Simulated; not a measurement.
**Run report: Cu$_{6}$O, single-point calculation (part 1 of 2)**

Cu$_{6}$O (slab, 14 atoms in the cell), computed with DFT PBE, scalar-relativistic, plane waves, PAW, PAW set soft_1, spin-polarised.

The structure derives from an entry of the Crystallography Open Database. Figures and captions count atoms from 1; the log counts them from 0 in places.

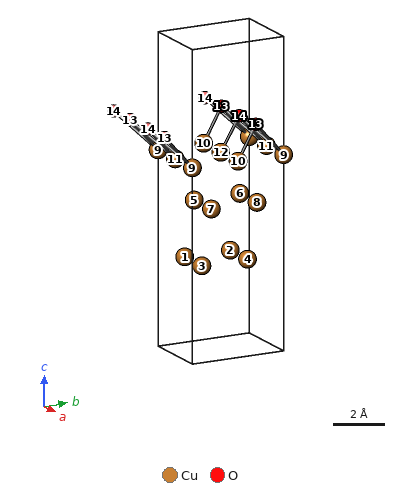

Fig. 1: The input geometry (ball-and-stick view of the cell of the calculation, with the vacuum cut short, seen slightly off an axis; neighbours outside the cell are drawn fainter; atoms are numbered from 1 in the order of the input). An atom can appear more than once, as a periodic image.

## Input file
```yaml
crystal:
  lattice:
    - [5.1319544654, 0.0, 0.0]
    - [-2.5659772327, 4.4444029381, 0.0]
    - [0.0, 0.0, 22.1215698885]
  atoms:
    - { symbol: Cu, position: [0.3333333333, 0.1666666667, 0.1808189934] }
    - { symbol: Cu, position: [0.3333333333, 0.6666666667, 0.1808189934] }
    - { symbol: Cu, position: [0.8333333333, 0.1666666667, 0.1808189934] }
    - { symbol: Cu, position: [0.8333333333, 0.6666666667, 0.1808189934] }
    - { symbol: Cu, position: [0.1666666667, 0.3333333333, 0.27397183] }
    - { symbol: Cu, position: [0.1666666667, 0.8333333333, 0.27397183] }
    - { symbol: Cu, position: [0.6666666667, 0.3333333333, 0.27397183] }
    - { symbol: Cu, position: [0.6666666667, 0.8333333333, 0.27397183] }
    - { symbol: Cu, position: [0.0, 0.0, 0.367133523] }
    - { symbol: Cu, position: [0.0, 0.5, 0.367133523] }
    - { symbol: Cu, position: [0.5, 0.0, 0.367133523] }
    - { symbol: Cu, position: [0.5, 0.5, 0.367133523] }
    - { symbol: O, position: [0.0734908096, 0.6666666667, 0.4322283607], spin: 1.0 }
    - { symbol: O, position: [0.5931758571, 0.6666666667, 0.4322283607], spin: 1.0 }
basis:
  ecutwfc: 420
kpoints:
  mp_grid: { grid: [6, 6, 1] }
hamiltonian:
  xc: pbe
  pseudopotentials: { kind: paw, paw: { folder: soft_1 } }
scf:
  occupations: { method: gaussian, width: 0.1 }
output:
  forces: true
  eigenvalues: true
  populations: true
  write_density: true
  write_potential: true
  elf: true
  volumetric_format: npy
magnetization:
  spin_polarized: true
efield:
  axis: 3
  dipole_correction: true
  ramp_width: 0.04
```

Run as:
```bash
dft run input.yaml --threads 8 --pin off --max-ram 22528MiB --backend cpu --events-out ev --progress --plain --runs-dir out
```

## What the program printed
```
Engine: dft, aarch64-unknown-linux-gnu
Pseudopotentials: kind: paw
Pseudopotential: Cu, paw, valence charge 19, recommended cutoff 420 eV (normal), [file]
Pseudopotential: O, paw, valence charge 6, recommended cutoff 420 eV (normal), [file]
Functional definition: PBE
  parameter kappa = 0.804
  parameter beta = 0.06672455060314922
  exchange = pbe_x(kappa = kappa, mu = beta*pi^2/3)
  correlation = pbe_c(beta = beta)
Crystal: 14 atoms, lattice volume = 504.559 Å³
Basis set: ecut = 420 eV, 9907 PW (Γ), exchange–correlation on 72×72×300 points (8 copies of the dense FFT grid, shifted against one another)
Bands: 146, of which v1, the nominal top of the filled ones, is band 120 counted from 1 (119 counted from 0)
Symmetry: 2 space group operations
k-points: 13 of 36 (time reversal used)
Non-local potential: Cu, projectors of the file, l = 0: 3, l = 1: 2, l = 2: 3, l = 3: 1
Non-local potential: O, projectors of the file, l = 0: 2, l = 1: 2, l = 2: 1
PAW form: soft (Blöchl's): semilocal exchange-correlation on the pseudo side does not see the compensation charge
PAW one-centre angular grid: Cu, 590 points (default); XC on 64 Gauss nodes
PAW one-centre angular grid: O, 110 points (default); XC on 64 Gauss nodes
Initial density: superposition of atomic densities (neutral atoms: chi_scale 0, normalization atom)
Starting moments: Σ|m| = 2 μB on 2 of 14 sites
Initial wavefunctions: pseudopotential atomic-orbital guess
Functional: x = pbe(κ = 0.804, μ = 0.2195149727645171), c = pbe(β = 0.06672455060314922)
SCF iter   1: F=—  HF=-80645.171384 eV  |F-HF|=—  |Δ(HF+E_count)|=         —  Δρ=9.39e-2 (↑7.87e-2 ↓9.39e-2)  dr2=1.23e2  dr2_m=1.38e0  M=0.327 μB ∫|m|=0.491 μB  β_m=0.30  ethr=3.10e-3  p=0.000 e·Å  D=1.10e-5 V/Å  ΔV_dip=-0.00 eV  dr2_dipole=7.96e0  V_vac-E_F(+/−)=4.62/4.62 eV  ⟨swp⟩=8.3  Hψ=17085  notcnv=0  defer=173
efield: sawtooth ramp at fractional position 0.7865 (placed from the atoms, in the widest stretch of the axis that holds none; the zero of the levels goes with the place), width 0.0400; the density the first Hamiltonian is built on has a dipole p = 0.000 e·Å; the dipole correction subtracts the counter field D = 1.10e-5 V/Å, which shifts the + side's vacuum level by -0.00 eV against the − side's; the planar-averaged density in the ramp window peaks in size at 4.9e-5 e/Å³
preconditioner: auto → LDOS  [metal: Δε(μ)=0.034 eV  Ē_g=8.170 eV  σ=0.100 eV  W_gap=0.19  n_scr=94 (ndim 8)  ℏωp=19.8 eV  f_vac=0.641  D(μ)=9.01/eV (n_scr^D=54)]
spin=Collinear: LDOS preconditioning applied to the charge; magnetization (m = ρ↑ − ρ↓) channel mixes plain (no charge-response kernel on spin).
SCF iter   2: F=—  HF=-80633.276200 eV  |F-HF|=—  |Δ(HF+E_count)|=    1.19e1  Δρ=4.36e-2 (↑2.30e-2 ↓4.36e-2)  dr2=4.47e1  dr2_m=6.15e-1  M=0.332 μB ∫|m|=0.480 μB  β_m=0.30  ethr=3.10e-3  p=-0.089 e·Å  D=-3.18e-2 V/Å  ΔV_dip=0.70 eV  dr2_dipole=6.67e0  V_vac-E_F(+/−)=5.37/4.67 eV  ⟨swp⟩=3.0  Hψ=8222  notcnv=0  defer=469  κ⁻¹=1.0e0(r=1)
SCF iter   3: F=—  HF=-80630.381721 eV  |F-HF|=—  |Δ(HF+E_count)|=    2.89e0  Δρ=3.81e-2 (↑2.63e-2 ↓3.81e-2)  dr2=3.08e1  dr2_m=2.70e-1  M=0.402 μB ∫|m|=0.524 μB  β_m=0.30  ethr=3.10e-3  p=-0.179 e·Å  D=-6.42e-2 V/Å  ΔV_dip=1.42 eV  dr2_dipole=3.03e0  V_vac-E_F(+/−)=5.79/4.37 eV  ⟨swp⟩=2.0  Hψ=6128  notcnv=0  defer=488  κ⁻¹=7.2e-2(r=2)
SCF iter   4: F=—  HF=-80629.463159 eV  |F-HF|=—  |Δ(HF+E_count)|=   9.19e-1  Δρ=3.25e-2 (↑3.23e-2 ↓3.25e-2)  dr2=6.38e1  dr2_m=2.88e-2  M=0.919 μB ∫|m|=1.023 μB  β_m=0.30  ethr=3.10e-3  p=-0.457 e·Å  D=-1.64e-1 V/Å  ΔV_dip=3.62 eV  dr2_dipole=1.90e1  V_vac-E_F(+/−)=7.05/3.42 eV  ⟨swp⟩=3.0  Hψ=6486  notcnv=0  defer=494  κ⁻¹=2.2e-3(r=3)
SCF iter   5: F=—  HF=-80627.739459 eV  |F-HF|=—  |Δ(HF+E_count)|=    1.72e0  Δρ=1.66e-2 (↑1.15e-2 ↓1.66e-2)  dr2=4.94e0  dr2_m=4.80e-2  M=0.662 μB ∫|m|=0.835 μB  β_m=0.30  ethr=3.10e-3  p=-0.282 e·Å  D=-1.01e-1 V/Å  ΔV_dip=2.24 eV  dr2_dipole=2.06e-1  V_vac-E_F(+/−)=6.47/4.24 eV  ⟨swp⟩=2.1  Hψ=6426  notcnv=0  defer=469  κ⁻¹=1.4e-3(r=4)
SCF iter   6: F=—  HF=-80627.637963 eV  |F-HF|=—  |Δ(HF+E_count)|=   1.01e-1  Δρ=1.34e-2 (↑1.32e-2 ↓1.34e-2)  dr2=1.05e1  dr2_m=7.63e-3  M=0.840 μB ∫|m|=0.931 μB  β_m=1.00  ethr=2.06e-3  p=-0.367 e·Å  D=-1.32e-1 V/Å  ΔV_dip=2.91 eV  dr2_dipole=2.62e0  V_vac-E_F(+/−)=7.28/4.38 eV  ⟨swp⟩=2.2  Hψ=4735  notcnv=0  defer=468  κ⁻¹=4.1e-4(r=5)
SCF iter   7: F=—  HF=-80627.476824 eV  |F-HF|=—  |Δ(HF+E_count)|=   1.61e-1  Δρ=8.16e-3 (↑8.16e-3 ↓7.10e-3)  dr2=3.01e0  dr2_m=7.48e-3  M=0.684 μB ∫|m|=0.802 μB  β_m=0.30  ethr=2.06e-3  p=-0.351 e·Å  D=-1.26e-1 V/Å  ΔV_dip=2.78 eV  dr2_dipole=6.08e-1  V_vac-E_F(+/−)=7.37/4.58 eV  ⟨swp⟩=1.8  Hψ=3689  notcnv=0  defer=469  κ⁻¹=1.0e-4(r=6)
SCF iter   8: F=—  HF=-80627.450892 eV  |F-HF|=—  |Δ(HF+E_count)|=   2.59e-2  Δρ=4.99e-3 (↑4.99e-3 ↓3.75e-3)  dr2=1.21e0  dr2_m=1.33e-2  M=0.634 μB ∫|m|=0.814 μB  β_m=1.00  ethr=1.25e-3  p=-0.324 e·Å  D=-1.16e-1 V/Å  ΔV_dip=2.57 eV  dr2_dipole=3.54e-1  V_vac-E_F(+/−)=7.37/4.80 eV  ⟨swp⟩=2.0  Hψ=4263  notcnv=0  defer=473  κ⁻¹=1.9e-5(r=7)
SCF iter   9: F=—  HF=-80627.435444 eV  |F-HF|=—  |Δ(HF+E_count)|=   1.54e-2  Δρ=2.01e-3 (↑2.01e-3 ↓1.26e-3)  dr2=1.98e-1  dr2_m=2.97e-3  M=0.674 μB ∫|m|=0.830 μB  β_m=1.00  ethr=5.06e-4  p=-0.335 e·Å  D=-1.20e-1 V/Å  ΔV_dip=2.66 eV  dr2_dipole=5.93e-2  V_vac-E_F(+/−)=7.46/4.80 eV  ⟨swp⟩=1.3  Hψ=3616  notcnv=0  defer=471  κ⁻¹=1.5e-5(r=8)
SCF iter  10: F=—  HF=-80627.437571 eV  |F-HF|=—  |Δ(HF+E_count)|=   2.13e-3  Δρ=2.21e-3 (↑2.21e-3 ↓9.78e-4)  dr2=1.52e-1  dr2_m=4.23e-3  M=0.749 μB ∫|m|=0.895 μB  β_m=1.00  ethr=8.23e-5  p=-0.341 e·Å  D=-1.22e-1 V/Å  ΔV_dip=2.70 eV  dr2_dipole=4.26e-2  V_vac-E_F(+/−)=7.53/4.83 eV  ⟨swp⟩=2.0  Hψ=4910  notcnv=0  defer=471  κ⁻¹=2.2e-6(r=8)
SCF iter  11: F=—  HF=-80627.438535 eV  |F-HF|=—  |Δ(HF+E_count)|=   9.64e-4  Δρ=1.16e-3 (↑4.00e-4 ↓1.16e-3)  dr2=1.30e-2  dr2_m=2.50e-3  M=0.822 μB ∫|m|=0.953 μB  β_m=1.00  ethr=6.34e-5  p=-0.350 e·Å  D=-1.26e-1 V/Å  ΔV_dip=2.78 eV  dr2_dipole=3.42e-3  V_vac-E_F(+/−)=7.60/4.82 eV  ⟨swp⟩=1.5  Hψ=4081  notcnv=0  defer=471  κ⁻¹=3.6e-7(r=8)
SCF iter  12: F=—  HF=-80627.442434 eV  |F-HF|=—  |Δ(HF+E_count)|=   3.90e-3  Δρ=9.29e-4 (↑9.29e-4 ↓9.08e-4)  dr2=6.69e-4  dr2_m=3.76e-3  M=0.900 μB ∫|m|=1.033 μB  β_m=1.00  ethr=5.43e-6  p=-0.350 e·Å  D=-1.25e-1 V/Å  ΔV_dip=2.77 eV  dr2_dipole=1.39e-4  V_vac-E_F(+/−)=7.60/4.82 eV  ⟨swp⟩=2.0  Hψ=5125  notcnv=0  defer=471  κ⁻¹=6.7e-7(r=8)
SCF iter  13: F=—  HF=-80627.446467 eV  |F-HF|=—  |Δ(HF+E_count)|=   4.03e-3  Δρ=1.25e-3 (↑1.25e-3 ↓6.89e-4)  dr2=2.99e-3  dr2_m=4.16e-3  M=0.981 μB ∫|m|=1.119 μB  β_m=1.00  ethr=2.79e-7  p=-0.349 e·Å  D=-1.25e-1 V/Å  ΔV_dip=2.77 eV  dr2_dipole=6.33e-4  V_vac-E_F(+/−)=7.59/4.82 eV  ⟨swp⟩=3.0  Hψ=7079  notcnv=0  defer=472  κ⁻¹=5.7e-7(r=8)
SCF iter  14: F=—  HF=-80627.450596 eV  |F-HF|=—  |Δ(HF+E_count)|=   4.13e-3  Δρ=1.34e-3 (↑1.34e-3 ↓5.83e-4)  dr2=5.47e-3  dr2_m=3.82e-3  M=1.059 μB ∫|m|=1.201 μB  β_m=1.00  ethr=2.79e-7  p=-0.349 e·Å  D=-1.25e-1 V/Å  ΔV_dip=2.77 eV  dr2_dipole=1.14e-3  V_vac-E_F(+/−)=7.59/4.82 eV  ⟨swp⟩=3.0  Hψ=7175  notcnv=0  defer=472  κ⁻¹=8.3e-7(r=8)
SCF iter  15: F=—  HF=-80627.454919 eV  |F-HF|=—  |Δ(HF+E_count)|=   4.32e-3  Δρ=1.35e-3 (↑1.35e-3 ↓4.97e-4)  dr2=6.81e-3  dr2_m=3.02e-3  M=1.125 μB ∫|m|=1.275 μB  β_m=1.00  ethr=2.79e-7  p=-0.349 e·Å  D=-1.25e-1 V/Å  ΔV_dip=2.77 eV  dr2_dipole=1.26e-3  V_vac-E_F(+/−)=7.59/4.83 eV  ⟨swp⟩=3.1  Hψ=7175  notcnv=0  defer=470  κ⁻¹=3.4e-7(r=8)
SCF iter  16: F=—  HF=-80627.459516 eV  |F-HF|=—  |Δ(HF+E_count)|=   4.60e-3  Δρ=1.44e-3 (↑1.44e-3 ↓5.14e-4)  dr2=1.57e-2  dr2_m=1.86e-3  M=1.171 μB ∫|m|=1.330 μB  β_m=1.20  ethr=2.79e-7  p=-0.348 e·Å  D=-1.25e-1 V/Å  ΔV_dip=2.76 eV  dr2_dipole=3.17e-3  V_vac-E_F(+/−)=7.59/4.83 eV  ⟨swp⟩=2.9  Hψ=6335  notcnv=0  defer=470
Mixer restart at iter 16: flushing history
spin-set hold released at iteration 16 (site moments' squared step at or under half its running peak, from the soft ceiling on): the magnetisation degrees of freedom join the quasi-Newton model from the next iteration; the mixer history was flushed
SCF iter  17: F=—  HF=-80627.461199 eV  |F-HF|=—  |Δ(HF+E_count)|=   1.68e-3  Δρ=7.92e-4 (↑7.92e-4 ↓4.11e-4)  dr2=4.75e-3  dr2_m=5.02e-4  M=1.210 μB ∫|m|=1.378 μB  β_m=0.59  ethr=2.79e-7  p=-0.348 e·Å  D=-1.25e-1 V/Å  ΔV_dip=2.76 eV  dr2_dipole=7.82e-4  V_vac-E_F(+/−)=7.58/4.82 eV  ⟨swp⟩=2.6  Hψ=6253  notcnv=0  defer=470
density mixer auto → msr1: a metal under ldos (density of states about μ 1.04 of a free-electron gas's, 94 screened modes)
SCF iter  18: F=—  HF=-80627.467795 eV  |F-HF|=—  |Δ(HF+E_count)|=   6.60e-3  Δρ=2.01e-4 (↑2.01e-4 ↓1.80e-4)  dr2=7.02e-4  dr2_m=1.19e-4  M=1.278 μB ∫|m|=1.465 μB  β_m=0.79  ethr=2.79e-7  p=-0.346 e·Å  D=-1.24e-1 V/Å  ΔV_dip=2.74 eV  dr2_dipole=1.93e-4  V_vac-E_F(+/−)=7.56/4.81 eV  ⟨swp⟩=3.2  Hψ=8381  notcnv=0  defer=470
SCF iter  19: F=—  HF=-80627.469291 eV  |F-HF|=—  |Δ(HF+E_count)|=   1.50e-3  Δρ=4.12e-4 (↑2.40e-4 ↓4.12e-4)  dr2=1.37e-3  dr2_m=1.07e-4  M=1.291 μB ∫|m|=1.486 μB  β_m=0.65  ethr=2.79e-7  p=-0.345 e·Å  D=-1.24e-1 V/Å  ΔV_dip=2.73 eV  dr2_dipole=1.46e-4  V_vac-E_F(+/−)=7.54/4.81 eV  ⟨swp⟩=2.2  Hψ=6389  notcnv=0  defer=470
SCF iter  20: F=—  HF=-80627.469137 eV  |F-HF|=—  |Δ(HF+E_count)|=   1.54e-4  Δρ=1.74e-4 (↑1.63e-4 ↓1.74e-4)  dr2=1.90e-4  dr2_m=8.93e-5  M=1.293 μB ∫|m|=1.490 μB  β_m=0.83  ethr=2.79e-7  p=-0.344 e·Å  D=-1.23e-1 V/Å  ΔV_dip=2.73 eV  dr2_dipole=2.74e-5  V_vac-E_F(+/−)=7.54/4.81 eV  ⟨swp⟩=2.0  Hψ=6253  notcnv=0  defer=470
SCF iter  21: F=—  HF=-80627.469257 eV  |F-HF|=—  |Δ(HF+E_count)|=   1.20e-4  Δρ=2.37e-4 (↑2.34e-4 ↓2.37e-4)  dr2=6.16e-4  dr2_m=3.89e-6  M=1.299 μB ∫|m|=1.503 μB  β_m=0.57  ethr=7.92e-8  p=-0.343 e·Å  D=-1.23e-1 V/Å  ΔV_dip=2.73 eV  dr2_dipole=2.39e-6  V_vac-E_F(+/−)=7.53/4.81 eV  ⟨swp⟩=3.0  Hψ=7681  notcnv=0  defer=470  recentre
SCF iter  22: F=—  HF=-80627.469143 eV  |F-HF|=—  |Δ(HF+E_count)|=   1.14e-4  Δρ=4.69e-5 (↑4.69e-5 ↓3.33e-5)  dr2=1.13e-5  dr2_m=4.41e-6  M=1.301 μB ∫|m|=1.506 μB  β_m=0.50  ethr=7.92e-8  p=-0.343 e·Å  D=-1.23e-1 V/Å  ΔV_dip=2.72 eV  dr2_dipole=9.19e-7  V_vac-E_F(+/−)=7.53/4.81 eV  ⟨swp⟩=2.3  Hψ=6526  notcnv=0  defer=470
SCF iter  23: F=—  HF=-80627.469012 eV  |F-HF|=—  |Δ(HF+E_count)|=   1.32e-4  Δρ=1.10e-5 (↑8.54e-6 ↓1.10e-5)  dr2=6.83e-7  dr2_m=2.53e-7  M=1.299 μB ∫|m|=1.503 μB  β_m=0.64  ethr=4.72e-9  p=-0.343 e·Å  D=-1.23e-1 V/Å  ΔV_dip=2.72 eV  dr2_dipole=1.83e-9  V_vac-E_F(+/−)=7.53/4.81 eV  ⟨swp⟩=2.8  Hψ=6171  notcnv=0  defer=470
SCF iter  24: F=—  HF=-80627.469014 eV  |F-HF|=—  |Δ(HF+E_count)|=   2.20e-6  Δρ=8.95e-6 (↑7.13e-6 ↓8.95e-6)  dr2=7.98e-7  dr2_m=6.74e-8  M=1.299 μB ∫|m|=1.503 μB  β_m=0.62  ethr=2.85e-10  p=-0.343 e·Å  D=-1.23e-1 V/Å  ΔV_dip=2.72 eV  dr2_dipole=3.96e-8  V_vac-E_F(+/−)=7.53/4.81 eV  ⟨swp⟩=2.8  Hψ=6216  notcnv=0  defer=470
SCF iter  25: F=—  HF=-80627.469014 eV  |F-HF|=—  |Δ(HF+E_count)|=   3.17e-7  Δρ=2.90e-6 (↑2.90e-6 ↓2.83e-6)  dr2=6.55e-8  dr2_m=1.40e-8  M=1.299 μB ∫|m|=1.503 μB  β_m=0.60  ethr=4.17e-11  p=-0.343 e·Å  D=-1.23e-1 V/Å  ΔV_dip=2.72 eV  dr2_dipole=2.46e-10  V_vac-E_F(+/−)=7.53/4.81 eV  ⟨swp⟩=21.8  Hψ=37176  notcnv=0
SCF iter  26: F=-80627.469014 eV  HF=-80627.469014 eV  |F-HF|=1.39e-7  |Δ(HF+E_count)|=   2.12e-7  Δρ=1.75e-6 (↑1.75e-6 ↓1.66e-6)  dr2=3.37e-8  dr2_m=1.38e-9  M=1.299 μB ∫|m|=1.503 μB  ethr=2.73e-11  p=-0.343 e·Å  D=-1.23e-1 V/Å  ΔV_dip=2.72 eV  dr2_dipole=1.05e-9  V_vac-E_F(+/−)=7.53/4.81 eV  ⟨swp⟩=12.7  Hψ=25879  notcnv=0
SCF 1 converged in 26 iterations: F = -80627.469014 eV  dr2 = 3.37e-8
  greatest PAW one-centre occupation: 1.000 electrons in one spin orbital (limit 2), on the Cu atom at site 10 (counted from 0), in its partial waves of l = 0
```

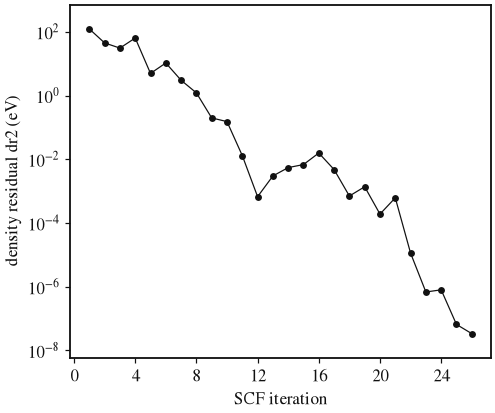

Fig. 2: Convergence of the self-consistent field: density residual dr2 against the SCF iteration. The residual falls unevenly and jumps up by a factor of two or more 5 times on the way down.

```
WARN: The output density's exchange-correlation potential varies sharply where the density is thin. Do not read a vacuum level from v_tot or v_xc, or from such a field of the output density. On a cell that repeats whose density bears no net charge and no dipole along the vacuum's axis use v_es (v_loc + v_h of the components); under efield.dipole_correction with no amplitude use v_es + v_field, which holds any external_charges[].barrier, or the levels of the report's work_function block, which leave it out; under a non-zero efield.amplitude the vacuum is tilted and has no level; on a cell that repeats and bears such a dipole with no correction it is tilted too, and efield.dipole_correction with no amplitude gives each side of its ramp a level where efield: is served; in a cell that repeats whose density bears a net charge (total_charge, or a fill off its count) it is curved and has none; of a slab under crystal.periodic whose density bears no net charge use v_es, which has a level on each side, short of where the two are joined; of another it falls or rises all the way out and has none; of a slab beside external_charges read slab_vacuum_level instead, which it has where they leave it neutral. The grid or the basis barely resolves most such structure, and the values can differ between equally converged runs; as a rule a tighter scf.convergence.dr2_threshold does not remove it. Where the density itself ripples (under the LDA too) a higher basis.ecutwfc lessens it. The files hold the spikes' plane waves up to the density's cutoff. Files: v_tot_of_output_density and the like, and their columns of v_z.tsv (output.write_potential); v_xc_of_output_density and the like, and their columns of v_comp_z.tsv (output.write_potential_components). Measured: with its Gaussian average of σ = 0.25 Å subtracted twice, the exchange-correlation potential is over 0.1 eV at 256 of the grid points where the equally averaged density (valence and model cores) is under 1e-3 e/Å³, and 0.388 eV at the most among them, at an averaged density of 1.4e-8 e/Å³. The input density's (outcome.potential() and, of a run that writes arrays, v_tot and v_xc) is over 0.1 eV, so measured, at 548 points of its own thin density, 0.177 eV at the most. See output.write_potential in the manual, Limitations
SCF converged after 26 iterations
Magnetization: 1.2993 μB (120.6497 up, 119.3503 down)
Absolute magnetization: 1.5141 μB (∫|ρ↑−ρ↓|, with the PAW one-centre terms)
Spin contamination: 0.1001 ħ² per cell (⟨S²⟩ above its minimum at these occupations)
Per-site moments (μB) at R_I (Å): [(0.0003413127675876624, 1.0469033213084906), (0.003821518716832011, 1.0469033213084906), (0.00034131276758762923, 1.0469033213084906), (0.004778728014432069, 1.0469033213084906), (0.00349217183561022, 1.0469033213084906), (-0.00010769370631145464, 1.0469033213084906), (0.001994482083430674, 1.0469033213084906), (-0.00010769370631150902, 1.0469033213084906), (0.0272316175890057, 0.9923473087436739), (0.12620360577450254, 0.6683057617101539), (0.020419511921967295, 1.0143280757369408), (0.12620360577450254, 0.6683057617101539), (0.404957463077234, 0.6683057617101539), (0.404957463077234, 0.6683057617101539)]
Free energy (F): -80627.469014 eV
Harris-Foulkes:  -80627.469014 eV  (|F-HF|=1.39e-7)
Internal energy: -80627.430205 eV  (E = F + TS)
E sigma→0 (E₀):  -80627.449610 eV
Entropy (-TS):   -0.038809 eV (-2.772 meV/atom)
Fermi energy:    0.516686 eV
Dipole field:    D = -0.123170 V/Å  (p = -0.343444 e·Å, saw-weighted, corrected)
Work function:   Φ+ = 7.5349 eV   Φ− = 4.8101 eV
Levels:          The Fermi level and band energies are counted from a zero that moves with the ramp; work functions are not
--- Per-component energies (eV) ---
  E_band       = -8091.849859
  E_kinetic    = 3464.893218
  E_local      = -483991.895691  (includes V_loc(G=0)·N_el)
  E_nonlocal   = 10793.035752
  E_hartree    = 235942.735729
  E_xc         = -962.095418
  E_vxc        = -1239.235269  (∫ρ·V_xc dr)
  E_paw        = -22107.368048  (= ΣΔE_a)
  E_vpaw       = -8988.087616  (= ΣTr[D̂ρ^β])
  E_aug_tail   = 0.012814  (compensation charges beyond the density's cutoff)
  E_efield     = 0.021151  (sawtooth field / dipole correction)
  E_vefield    = -16.068129  (∫n·V_field dr)
  E_ewald      = 176233.230287
  E_smearing   = -0.038809  (= −TS)
  E_closure    = 0.000000  (closes the sum)
  Σ components = -80627.469014   (vs F -80627.469014, Δ=0.00e0)
```

The PBE single point behind this (14 atoms in its input) needed 2.1 min of wall time on 8 threads of Arm Neoverse N1, with a peak memory of 3.4 GiB. The host was shared, so the time is rough. The program was a development build.
